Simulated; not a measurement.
# Charge state +1 of N_i (4-fold void) in AlN (F-43m)

One charge state (+1) of a self-interstitial in AlN (F-43m), run in a cell of 54 host atoms with 1 N put in.

Method: plane-wave PAW DFT, r2SCAN; relaxation and single points of a defect supercell at fixed charge in a uniform background.

### Step 1. The starting structure

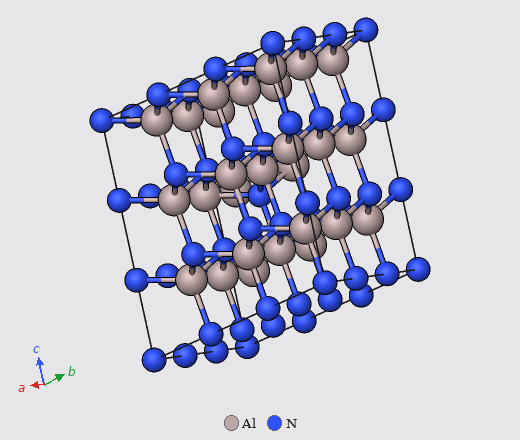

The starting structure, seen slightly off an axis (aluminium light grey, nitrogen blue). Bonds to atoms that aren't drawn are left out. Some periodic images of atoms are drawn too.

The cell holds 55 atoms: 27 Al and 28 N. Cell: a = 9.269 Å, b = 9.269 Å, c = 9.269 Å, α = 60.0°, β = 60.0°, γ = 60.0°. It derives from AlN (space group F-43m). Nearest the centre at fractional (0.250, 0.917, 0.250): N55 at 0.00 Å, Al21 at 1.89 Å, Al19 at 1.89 Å, Al3 at 1.89 Å, Al33 at 1.89 Å, N20 at 2.18 Å, N4 at 2.18 Å, N2 at 2.18 Å. The cell carries charge +1.

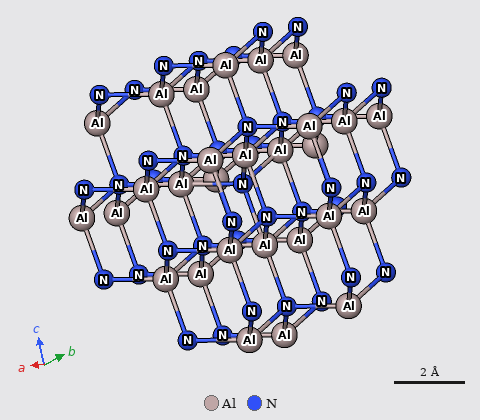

The atoms within 5 Å of the centre.

As a file:

```xyz
55
Lattice="0.0000 6.5542 6.5542 6.5542 0.0000 6.5542 6.5542 6.5542 0.0000" Properties=species:S:1:pos:R:3 pbc="T T T"
Al    0.0000    0.0000    0.0000
N     1.0924    1.0924    1.0924
Al    2.1847    2.1847    0.0000
N     3.2771    3.2771    1.0924
Al    4.3695    4.3695    0.0000
N     5.4618    5.4618    1.0924
Al    2.1847    0.0000    2.1847
N     3.2771    1.0924    3.2771
Al    4.3695    2.1847    2.1847
N     5.4618    3.2771    3.2771
Al    6.5542    4.3695    2.1847
N     7.6466    5.4618    3.2771
Al    4.3695    0.0000    4.3695
N     5.4618    1.0924    5.4618
Al    6.5542    2.1847    4.3695
N     7.6466    3.2771    5.4618
Al    8.7389    4.3695    4.3695
N     9.8313    5.4618    5.4618
Al    0.0000    2.1847    2.1847
N     1.0924    3.2771    3.2771
Al    2.1847    4.3695    2.1847
N     3.2771    5.4618    3.2771
Al    4.3695    6.5542    2.1847
N     5.4618    7.6466    3.2771
Al    2.1847    2.1847    4.3695
N     3.2771    3.2771    5.4618
Al    4.3695    4.3695    4.3695
N     5.4618    5.4618    5.4618
Al    6.5542    6.5542    4.3695
N     7.6466    7.6466    5.4618
Al    4.3695    2.1847    6.5542
N     5.4618    3.2771    7.6466
Al    6.5542    4.3695    6.5542
N     7.6466    5.4618    7.6466
Al    8.7389    6.5542    6.5542
N     9.8313    7.6466    7.6466
Al    0.0000    4.3695    4.3695
N     1.0924    5.4618    5.4618
Al    2.1847    6.5542    4.3695
N     3.2771    7.6466    5.4618
Al    4.3695    8.7389    4.3695
N     5.4618    9.8313    5.4618
Al    2.1847    4.3695    6.5542
N     3.2771    5.4618    7.6466
Al    4.3695    6.5542    6.5542
N     5.4618    7.6466    7.6466
Al    6.5542    8.7389    6.5542
N     7.6466    9.8313    7.6466
Al    4.3695    4.3695    8.7389
N     5.4618    5.4618    9.8313
Al    6.5542    6.5542    8.7389
N     7.6466    7.6466    9.8313
Al    8.7389    8.7389    8.7389
N     9.8313    9.8313    9.8313
N     7.6466    3.2771    7.6466
```

Screening for the image-charge correction: ε∞ = 4.64, ε0 = 8.51, computed on the host (DFPT, PBEsol, on the r2SCAN cell), and a cell off the functional's own equilibrium shifts the ionic part.

The cell's shortest repeat is 9.3 Å.

Spin is on, and the cell's moment is fixed at 2 μB.

### Step 2. Relaxing the atoms, r2SCAN

Random displacements of about 0.05 Å break the site symmetry at the start, so that the relaxation can reach a distorted minimum if there is one. Forces are taken at one point at (¼, ¼, ¼). The cell holds 1 electron fewer than the neutral one, with a uniform background that keeps it neutral on the whole. The moment is locked at 2 μB to get this spin state; other moments, where tried, are runs of their own.

qp1_M2.relax/input.yaml reads:

```yaml
crystal:
  lattice:
    - [0.0, 2.18472995, 2.18472995]
    - [2.18472995, 0.0, 2.18472995]
    - [2.18472995, 2.18472995, 0.0]
  atoms:
    - { symbol: Al, position: [0.0, 0.0, 0.0] }
    - { symbol: "N", position: [0.25, 0.25, 0.25] }
  supercell: [3, 3, 3]
  defects: [{ interstitial: { symbol: "N", position: [0.25, 0.916667, 0.25] } }]
total_charge: 1
basis:
  ecutwfc: 500
  xc_grid: 2
hamiltonian:
  xc: r2scan
  pseudopotentials: { kind: paw, paw: { folder: soft_1 } }
kpoints:
  mp_grid: { grid: [1, 1, 1], shift: [0.25, 0.25, 0.25] }
magnetization:
  spin_polarized: true
  initial_magnetization: 2
  spin_locking: { lock_magnetization: hard }
scf:
  occupations: { method: fixed }
  max_iter: 100
output:
  forces: true
  charged_corrections: { epsilon: 4.64, static_epsilon: 8.51 }
relax:
  f_tol: 0.02
  max_steps: 80
  random_displacement: { amplitude: 0.05, seed: 5408 }
checkpoint:
  write: "../qp1_M2.relax.run"
  compress: false
  write_wavefunctions: true
  write_every: 100000
```

Run with:

```
> dft run input.yaml --threads 4 --pin off --max-ram 7536MiB --backend cpu --events-out ev --progress --plain --runs-dir out
```

Numbers of over 12 decimals in the logs are rounded to 6 here.

The program printed:

```text
[... repeated set-up lines and file paths are left out, and long positions are rounded to six places ...]
Warning: This run holds its total moment fixed (magnetization.spin_locking.lock_magnetization: hard) and mixes its density by anderson or broyden (scf.mixing.algorithm, typed or taken by auto). [...]
Engine: dft, x86_64-unknown-linux-gnu
Pseudopotentials: kind: paw
Pseudopotential: Al, paw, valence charge 3, recommended cutoff 500 eV (meta_gga), soft_1/Al.paw
Pseudopotential: N, paw, valence charge 5, recommended cutoff 500 eV (meta_gga), soft_1/N.paw
Functional definition: r2SCAN
  parameter k0 = 0.174
  parameter k1 = 0.065
  parameter a1 = 4.9479
  exchange = r2scan_x(k0 = k0, k1 = k1, a1 = a1)
  correlation = r2scan_c
Crystal: 55 atoms, lattice volume = 563.102 Å³
Basis set: ecut = 500 eV, 14331 PW (Γ), exchange–correlation on 144×144×144 points (8 copies of the dense FFT grid, shifted against one another)
Bands: 166, of which v1, the nominal top of the filled ones, is band 110 counted from 1 (109 counted from 0)
Symmetry: 1 space group operations
k-points: 1
Non-local potential: Al, projectors of the file, l = 0: 2, l = 1: 2, l = 2: 1
Non-local potential: N, projectors of the file, l = 0: 2, l = 1: 2, l = 2: 1
PAW form: soft (Blöchl's): semilocal exchange-correlation on the pseudo side does not see the compensation charge
PAW frozen core: Al, regenerated for the run's functional (the file was generated under x = pbe(κ = 0.804, μ = 0.219515), c = pbe(β = 0.066725))
PAW frozen core: N, regenerated for the run's functional (the file was generated under x = pbe(κ = 0.804, μ = 0.219515), c = pbe(β = 0.066725))
PAW one-centre angular grid: Al, 302 points (default); XC on 160 Gauss nodes
PAW one-centre angular grid: N, 302 points (default); XC on 160 Gauss nodes
Initial density: superposition of atomic densities (chi_scale 0.1, normalization cell, long waves kept (reshape's long-wave potential 0.17 eV rms))
Starting moments: Σ|m| = 2 μB on 55 of 55 sites
Initial wavefunctions: pseudopotential atomic-orbital guess
Functional: x = r2scan, c = r2scan; τ floored in thin density (d = 2e-4 eV/Å³)
SCF iter   1: F=—  HF=-25478.964205 eV  |F-HF|=—  |Δ(HF+E_count)|=         —  Δρ=7.22e-2 (↑7.14e-2 ↓7.22e-2)  dr2=1.38e2  dr2_τ=3.90e0  dr2_m=1.03e0  M=2.000 μB ∫|m|=2.018 μB  β_m=1.20  ethr=3.10e-3  ⟨swp⟩=5.0  Hψ=1084  notcnv=0  defer=106
preconditioner: auto → Resta (q_TF=auto, 2.333 Å⁻¹)  ε∞=3.3  [insulator: Δε(μ)=0.254 eV  Ē_g=15.342 eV  n_scr=112 (ndim 8)  ℏωp=23.2 eV  f_vac=0.000  ε∞_Penn≈3.3]
spin=Collinear: Resta preconditioning applied to the charge; magnetization (m = ρ↑ − ρ↓) channel mixes plain (no charge-response kernel on spin).
SCF iter   2: F=—  HF=-25452.043836 eV  |F-HF|=—  |Δ(HF+E_count)|=    2.69e1  Δρ=3.63e-2 (↑3.63e-2 ↓3.58e-2)  dr2=3.63e1  dr2_τ=3.27e-1  dr2_m=1.33e-2  M=2.000 μB ∫|m|=2.170 μB  β_m=1.20  ethr=3.10e-3  ⟨swp⟩=3.0  Hψ=580  notcnv=0  defer=108  κ⁻¹=1.0e0(r=1)
SCF iter   3: F=—  HF=-25448.029418 eV  |F-HF|=—  |Δ(HF+E_count)|=    4.01e0  Δρ=1.86e-2 (↑1.83e-2 ↓1.86e-2)  dr2=5.09e0  dr2_τ=5.09e-2  dr2_m=1.53e-2  M=2.000 μB ∫|m|=2.232 μB  β_m=1.20  ethr=3.10e-3  ⟨swp⟩=2.5  Hψ=519  notcnv=0  defer=104  κ⁻¹=6.4e-2(r=2)
SCF iter   4: F=—  HF=-25448.525792 eV  |F-HF|=—  |Δ(HF+E_count)|=   4.96e-1  Δρ=1.22e-2 (↑1.22e-2 ↓1.20e-2)  dr2=1.71e0  dr2_τ=2.63e-2  dr2_m=4.22e-3  M=2.000 μB ∫|m|=2.225 μB  β_m=1.20  ethr=2.31e-3  ⟨swp⟩=2.0  Hψ=406  notcnv=0  defer=106  κ⁻¹=1.2e-2(r=3)
SCF iter   5: F=—  HF=-25448.685226 eV  |F-HF|=—  |Δ(HF+E_count)|=   1.59e-1  Δρ=5.13e-3 (↑4.88e-3 ↓5.13e-3)  dr2=3.05e-1  dr2_τ=5.97e-3  dr2_m=2.63e-3  M=2.000 μB ∫|m|=2.204 μB  β_m=1.20  ethr=7.79e-4  ⟨swp⟩=2.0  Hψ=237  notcnv=0  defer=107  κ⁻¹=2.4e-3(r=4)
SCF iter   6: F=—  HF=-25448.727567 eV  |F-HF|=—  |Δ(HF+E_count)|=   4.23e-2  Δρ=1.42e-3 (↑1.42e-3 ↓1.19e-3)  dr2=2.66e-2  dr2_τ=5.45e-4  dr2_m=1.34e-3  M=2.000 μB ∫|m|=2.207 μB  β_m=1.20  ethr=1.39e-4  ⟨swp⟩=2.0  Hψ=456  notcnv=0  defer=108  κ⁻¹=3.9e-4(r=5)
SCF iter   7: F=—  HF=-25448.731302 eV  |F-HF|=—  |Δ(HF+E_count)|=   3.74e-3  Δρ=7.63e-4 (↑7.63e-4 ↓7.15e-4)  dr2=7.32e-3  dr2_τ=1.29e-4  dr2_m=1.32e-4  M=2.000 μB ∫|m|=2.206 μB  β_m=1.20  ethr=1.21e-5  ⟨swp⟩=2.0  Hψ=514  notcnv=0  defer=108  κ⁻¹=9.3e-5(r=6)
SCF iter   8: F=—  HF=-25448.732153 eV  |F-HF|=—  |Δ(HF+E_count)|=   8.51e-4  Δρ=4.36e-4 (↑3.98e-4 ↓4.36e-4)  dr2=1.86e-3  dr2_τ=3.62e-5  dr2_m=9.84e-5  M=2.000 μB ∫|m|=2.207 μB  β_m=1.20  ethr=3.33e-6  ⟨swp⟩=2.0  Hψ=506  notcnv=0  defer=108  κ⁻¹=1.7e-5(r=7)
SCF iter   9: F=—  HF=-25448.732903 eV  |F-HF|=—  |Δ(HF+E_count)|=   7.50e-4  Δρ=2.59e-4 (↑2.59e-4 ↓2.46e-4)  dr2=8.32e-4  dr2_τ=1.27e-5  dr2_m=2.22e-5  M=2.000 μB ∫|m|=2.206 μB  β_m=1.20  ethr=8.47e-7  ⟨swp⟩=2.0  Hψ=456  notcnv=0  defer=108  κ⁻¹=4.1e-6(r=8)
SCF iter  10: F=—  HF=-25448.733063 eV  |F-HF|=—  |Δ(HF+E_count)|=   1.60e-4  Δρ=1.37e-4 (↑1.22e-4 ↓1.37e-4)  dr2=1.92e-4  dr2_τ=3.67e-6  dr2_m=6.65e-6  M=2.000 μB ∫|m|=2.206 μB  β_m=1.20  ethr=3.78e-7  ⟨swp⟩=2.0  Hψ=456  notcnv=0  defer=108  κ⁻¹=3.4e-6(r=8)
SCF iter  11: F=—  HF=-25448.733170 eV  |F-HF|=—  |Δ(HF+E_count)|=   1.07e-4  Δρ=3.81e-5 (↑3.25e-5 ↓3.81e-5)  dr2=1.96e-5  dr2_τ=3.17e-7  dr2_m=8.83e-7  M=2.000 μB ∫|m|=2.206 μB  β_m=1.20  ethr=8.75e-8  ⟨swp⟩=2.0  Hψ=430  notcnv=0  defer=108  κ⁻¹=2.6e-5(r=8)
SCF iter  12: F=-25448.733174 eV  HF=-25448.733176 eV  |F-HF|=2.17e-6  |Δ(HF+E_count)|=   5.80e-6  Δρ=2.09e-5 (↑2.01e-5 ↓2.09e-5)  dr2=5.56e-6  dr2_τ=1.13e-7  dr2_m=5.38e-8  M=2.000 μB ∫|m|=2.206 μB  ethr=4.55e-9  ⟨swp⟩=3.0  Hψ=780  notcnv=0
SCF 1 converged in 12 iterations: F = -25448.733174 eV  dr2 = 5.56e-6
  greatest PAW one-centre occupation: 0.882 electrons in one spin orbital (limit 2), on the N atom at site 54 (counted from 0), in its partial waves of l = 0
relax step   1: F+E_penalty+E_count = -25448.73317407 eV  Δ(F+E_penalty+E_count) = +0.000e0 eV  max|allowed force component| = 2.095e0 eV/Å  Δτ_max = 0.0000 Å  (12 SCF iters, dr2 threshold 1.00e-5 eV, accepted)
[... the SCF cycles and remarks between the steps are left out from here to the last step ...]
relax step   2: F+E_penalty+E_count = -25450.25418510 eV  Δ(F+E_penalty+E_count) = -1.521e0 eV  max|allowed force component| = 1.524e0 eV/Å  Δτ_max = 0.0771 Å  (8 SCF iters, dr2 threshold 1.00e-4 eV, accepted)
relax step   3: F+E_penalty+E_count = -25450.83823715 eV  Δ(F+E_penalty+E_count) = -5.841e-1 eV  max|allowed force component| = 9.394e-1 eV/Å  Δτ_max = 0.1298 Å  (8 SCF iters, dr2 threshold 1.00e-4 eV, accepted)
[...]
SCF iter   1: F=—  HF=-25454.116654 eV  |F-HF|=—  |Δ(HF+E_count)|=         —  Δρ=6.82e-4 (↑6.82e-4 ↓5.71e-4)  dr2=2.24e-3  dr2_τ=1.90e-3  dr2_m=1.30e-3  M=2.000 μB ∫|m|=2.134 μB  β_m=1.20  ethr=1.03e-5  ⟨swp⟩=5.0  Hψ=826  notcnv=0  defer=108
SCF iter   2: F=—  HF=-25454.120785 eV  |F-HF|=—  |Δ(HF+E_count)|=   4.13e-3  Δρ=2.71e-4 (↑2.71e-4 ↓2.57e-4)  dr2=1.02e-3  dr2_τ=6.72e-6  dr2_m=2.86e-5  M=2.000 μB ∫|m|=2.135 μB  β_m=1.20  ethr=1.02e-6  ⟨swp⟩=3.0  Hψ=656  notcnv=0  defer=108  κ⁻¹=1.0e0(r=1)
SCF iter   3: F=—  HF=-25454.120714 eV  |F-HF|=—  |Δ(HF+E_count)|=   7.11e-5  Δρ=1.71e-4 (↑1.71e-4 ↓1.71e-4)  dr2=4.69e-4  dr2_τ=1.77e-6  dr2_m=8.17e-7  M=2.000 μB ∫|m|=2.135 μB  β_m=1.20  ethr=4.66e-7  ⟨swp⟩=2.0  Hψ=450  notcnv=0  defer=102  κ⁻¹=4.3e-2(r=2)
SCF iter   4: F=—  HF=-25454.120674 eV  |F-HF|=—  |Δ(HF+E_count)|=   3.99e-5  Δρ=5.74e-5 (↑5.58e-5 ↓5.74e-5)  dr2=4.53e-5  dr2_τ=4.53e-7  dr2_m=1.45e-6  M=2.000 μB ∫|m|=2.135 μB  β_m=1.20  ethr=2.13e-7  ⟨swp⟩=2.0  Hψ=451  notcnv=0  defer=102  κ⁻¹=9.6e-3(r=3)
SCF iter   5: F=—  HF=-25454.120445 eV  |F-HF|=—  |Δ(HF+E_count)|=   2.29e-4  Δρ=2.85e-5 (↑2.85e-5 ↓2.61e-5)  dr2=9.10e-6  dr2_τ=1.06e-7  dr2_m=1.01e-7  M=2.000 μB ∫|m|=2.135 μB  β_m=1.20  ethr=2.06e-8  ⟨swp⟩=2.0  Hψ=410  notcnv=0  defer=102  κ⁻¹=1.5e-3(r=4)
SCF iter   6: F=—  HF=-25454.120447 eV  |F-HF|=—  |Δ(HF+E_count)|=   1.38e-6  Δρ=1.54e-5 (↑1.30e-5 ↓1.54e-5)  dr2=2.11e-6  dr2_τ=3.21e-8  dr2_m=5.63e-8  M=2.000 μB ∫|m|=2.135 μB  β_m=1.20  ethr=4.13e-9  ⟨swp⟩=2.0  Hψ=408  notcnv=0  defer=102  κ⁻¹=3.6e-4(r=5)
SCF iter   7: F=—  HF=-25454.120448 eV  |F-HF|=—  |Δ(HF+E_count)|=   8.13e-7  Δρ=6.01e-6 (↑5.36e-6 ↓6.01e-6)  dr2=3.98e-7  dr2_τ=5.48e-9  dr2_m=3.02e-9  M=2.000 μB ∫|m|=2.135 μB  β_m=1.20  ethr=9.58e-10  ⟨swp⟩=2.0  Hψ=410  notcnv=0  defer=102  κ⁻¹=5.1e-5(r=6)
SCF iter   8: F=-25454.120448 eV  HF=-25454.120448 eV  |F-HF|=2.65e-8  |Δ(HF+E_count)|=   1.43e-7  Δρ=1.91e-6 (↑1.82e-6 ↓1.91e-6)  dr2=3.99e-8  dr2_τ=9.49e-10  dr2_m=1.34e-9  M=2.000 μB ∫|m|=2.135 μB  ethr=4.55e-11  ⟨swp⟩=4.0  Hψ=929  notcnv=0
SCF 17 converged in 8 iterations: F = -25454.120448 eV  dr2 = 3.99e-8
relax step  17: F+E_penalty+E_count = -25454.12044773 eV  Δ(F+E_penalty+E_count) = -8.788e-4 eV  max|allowed force component| = 8.727e-3 eV/Å  Δτ_max = 0.0128 Å  (8 SCF iters, accepted)
NSCF: frozen V_eff on 1 k-points
the band table was solved once a step of the walk had ended and its energy, with any forces and stress, was formed, with the checks that follow a solve (1901 applications of the Hamiltonian). They found nothing against the state; [...]
iter 1 solved again at ethr=1.81e-11 eV; its pass at ethr=3.10e-3 eV (dr2=3.99e-8 eV) is discarded
SCF iter   1: F=—  HF=-25454.120448 eV  |F-HF|=—  |Δ(HF+E_count)|=         —  Δρ=1.91e-6 (↑1.82e-6 ↓1.91e-6)  dr2=3.99e-8  dr2_τ=9.49e-10  dr2_m=1.34e-9  M=2.000 μB ∫|m|=2.135 μB  β_m=1.20  ethr=1.81e-11  ⟨swp⟩=1.0  Hψ=922  notcnv=0
SCF iter   2: F=-25454.120448 eV  HF=-25454.120448 eV  |F-HF|=1.46e-8  |Δ(HF+E_count)|=   1.64e-8  Δρ=1.32e-6 (↑1.30e-6 ↓1.32e-6)  dr2=2.17e-8  dr2_τ=2.90e-10  dr2_m=5.34e-11  M=2.000 μB ∫|m|=2.135 μB  ethr=1.81e-11  ⟨swp⟩=3.0  Hψ=737  notcnv=0
SCF 18 converged in 2 iterations: F = -25454.120448 eV  dr2 = 2.17e-8
NSCF: frozen V_eff on 1 k-points
the band table was solved once a step of the walk had ended and its energy, with any forces and stress, was formed, with the checks that follow a solve (1299 applications of the Hamiltonian). They found nothing against the state; [...]
SCF converged after 2 iterations
Stability not checked: this state was not tested for a lower state beside it, because the mixer in use, unlike msr1, does not test its closes by its own steps (another_mixer; see scf.mixing.algorithm and scf.lower_state_search)
Magnetization: 2.0000 μB (111.0000 up, 109.0000 down)
Absolute magnetization: 2.1373 μB (∫|ρ↑−ρ↓|, with the PAW one-centre terms)
Spin contamination: 0.0110 ħ² per cell (⟨S²⟩ above its minimum at these occupations)
Per-site moments (μB) at R_I (Å): [(-5.904861816611631e-7, 0.776594), (0.013050, 0.758226), (0.00984056, 0.758226), [... 52 left out ...]
Free energy (F): -25454.120448 eV
Harris-Foulkes:  -25454.120448 eV  (|F-HF|=1.46e-8)
Internal energy: -25454.120448 eV  (E = F + TS)
E sigma→0 (E₀):  -25454.120448 eV
Fermi energy:    7.465666 (↑ 7.465666, ↓ 6.824423) eV
--- Per-component energies (eV) ---
  E_band       = 318.155533
  E_kinetic    = 4399.911012
  E_local      = -5950.075251  (includes V_loc(G=0)·N_el)
  E_nonlocal   = 1214.641683
  E_hartree    = 2212.559344
  E_xc         = -2652.612985
  E_vxc        = -3256.778180  (∫ρ·V_xc dr)
  E_paw        = -16467.157356  (= ΣΔE_a)
  E_vpaw       = -688.695079  (= ΣTr[D̂ρ^β])
  E_aug_tail   = -0.000162  (compensation charges beyond the density's cutoff)
  E_vtau       = 174.031706  (kinetic-family band-sum trace: ∫τ·v_τ [+ j·A + Jᵃ·Aᵃ] dr)
  E_ewald      = -8208.936000
  E_core_change = -2.450733  (= ΣΔE_core)
  E_smearing   = -0.000000  (= −TS)
  E_closure    = 0.000000  (closes the sum)
  E_deformation_potential = 17.392568  (in the stress; not in F)
  Σ components = -25454.120448   (vs F -25454.120448, Δ=0.00e0)
--- Forces (eV/Å), atoms counted from 1 ---
  atom   1  Al    -0.00181158     0.00242654    -0.00427983
  atom   2  N      0.00311519    -0.00513877     0.00022844
  atom   3  Al     0.00346499    -0.00030665     0.00543910
  atom   4  N     -0.00808495    -0.00599221    -0.00569426
  [... 14 atoms left out ...]
  atom  19  Al     0.00433272     0.00401351    -0.00544723
  atom  20  N      0.00345160     0.00400121    -0.00295086
  atom  21  Al     0.00290920     0.00322528     0.00521482
  [... 10 atoms left out ...]
  atom  32  N     -0.00523320     0.00242039     0.00043307
  atom  33  Al     0.00109435     0.00217291     0.00424595
  atom  34  N     -0.00511287    -0.00776029    -0.00536905
  [... 20 atoms left out ...]
  atom  55  N     -0.00054948     0.00178555    -0.00335905
  max |Σ_I F_I| component: 1.98e-2 eV/Å
--- Charged-cell corrections in eV (Makov–Payne, q = +1.000 e, ε = 8.510) ---
  F (periodic)     = -25454.120448  (uncorrected; the corrections below are reported, never added to it)
  E_corr1          = +0.295917  (monopole, q²α_M/2εL)
  F Makov-Payne    = -25453.824531  (F + E_corr1; no measured alignment; for a localised charge, not one spread in a band: unchecked)
  no potential alignment in this run, which stands beside a crystal: run the host's input off dft write-host-input, and read the two finished runs by dft place-levels (neither reads a slab, a wire or a sheet, whose cell leaves a vacuum)
--- Band table (eV) ---
  k-point 0 ↑: bands = ["-14.6643", "-8.7327", "-8.0491", "-7.7209", [... 158 left out ...] "18.5745", "18.8742", "18.9743", "19.0557"]
  k-point 0 ↓: bands = ["-13.5551", "-8.7178", "-8.0254", "-7.6818", [... 158 left out ...] "18.6283", "18.9084", "19.0030", "19.0938"]
--- Relaxed structure (17 steps of the walk, 16 accepted, 0 SCFs on fresh bases) ---
  F+E_penalty+E_count = -25454.12044773 eV   max|allowed force component| = 8.727e-3 eV/Å
  atoms:
    - { symbol: Al, position: [0.001922, 0.004210, -0.002222] }
    - { symbol: N, position: [0.087676, 0.092538, 0.073772] }
    - { symbol: Al, position: [-0.002235, 0.039642, 0.314841] }
    - { symbol: N, position: [0.087188, 0.091685, 0.415390] }
    [... 14 atoms left out ...]
    - { symbol: Al, position: [0.337991, 0.005428, -0.006096] }
    - { symbol: N, position: [0.419275, 0.086749, 0.081440] }
    - { symbol: Al, position: [0.337765, 0.005213, 0.330667] }
    [... 10 atoms left out ...]
    - { symbol: N, position: [0.425097, 0.755119, 0.073776] }
    - { symbol: Al, position: [0.372208, 0.665200, 0.314842] }
    - { symbol: N, position: [0.424239, 0.754638, 0.415382] }
    [... 20 atoms left out ...]
    - { symbol: N, position: [0.134359, 0.801800, 0.362700] }
```

The job ended after 4.6 min (4 threads of Intel Xeon Platinum 8259CL at 2.50GHz (Skylake/Cascade Lake), shared host; peak memory 1.9 GiB; 17 min of CPU time).

(Continued in part 2 of 2.)

[Logs are printed without paths, hosts, clocks, repeated set-up lines and the standing remarks that a program may print on its own settings, such as how far it seeks lower states.]

[Hosts, paths, dates, database ids (printed as entryN), source tags and the programs' standing remarks are cut or masked in the printed files.]

[A defect's name tells the site on which it was built; relaxed atoms can leave that site.]

[For some hosts the program warned that the k-mesh of the response run may be too coarse for force constants and the static dielectric constant; such warnings are not shown here.]
